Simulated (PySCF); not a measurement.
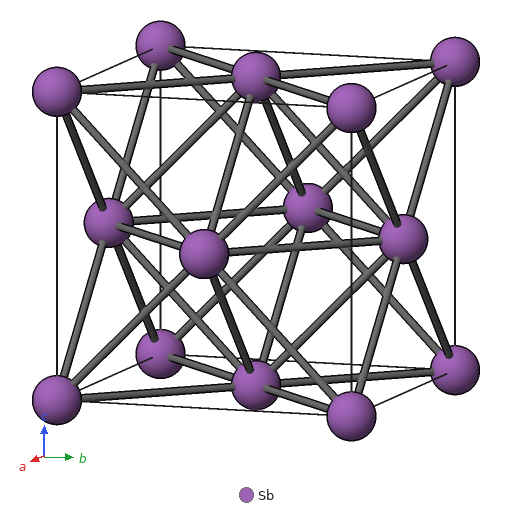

System: Sb, space group Fm-3m (No. 225). The picture shows the conventional cell.

Structure:
```yaml
crystal:
  lattice:
    - [0.00000, 2.37124, 2.37124]
    - [2.37124, 0.00000, 2.37124]
    - [2.37124, 2.37124, 0.00000]
  atoms:
    - { symbol: Sb, position: [0.00000, 0.00000, 0.00000] }
```

Calculation (PySCF 2.14.0): periodic DFT in Gaussian orbitals, no spin polarisation; energies at scaled volumes of the given cell, shape and fractions fixed, counted from the fit's minimum, third-order Birch-Murnaghan fit. Level: PBEsol.

k mesh 10×10×10; occupations Fermi–Dirac; smearing width 0.05 eV; potentials DZVP MOLOPT SR/GTH PBE; density cutoff 50 Ha; program settings basis Sb DZVP-MOLOPT-SR-GTH-q5.

What does the calculation give for the energy against volume? The volume takes the values 25.07, 25.60, 26.13, 26.67, 27.20, 27.73, 28.27 Å³/atom.

A third-order Birch–Murnaghan fit gives V0 = 27.58 Å³/atom, B0 = 61.9 GPa and B′ = 3.8. The energy is 51.74 meV/atom at volume 25.07 Å³/atom and 3.15 meV/atom at 28.27 Å³/atom; the lowest computed point is at volume 27.73 Å³/atom (0.12 meV/atom), and no other minimum shows.

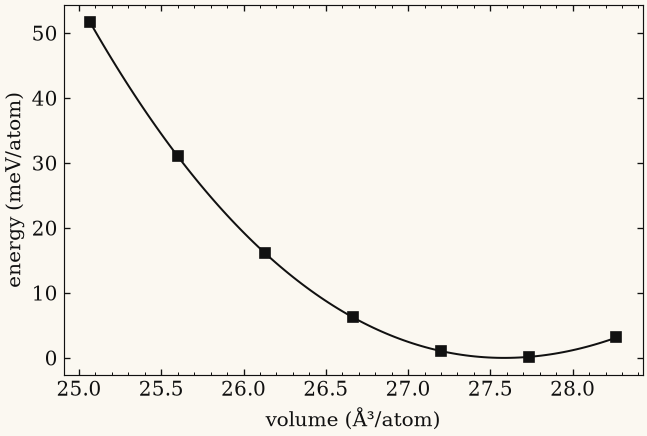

The PySCF run behind this took 3 min (wall time) on 2 threads of Intel Xeon 6975P-C (Granite Rapids). The host was shared with other jobs, which can slow a run.
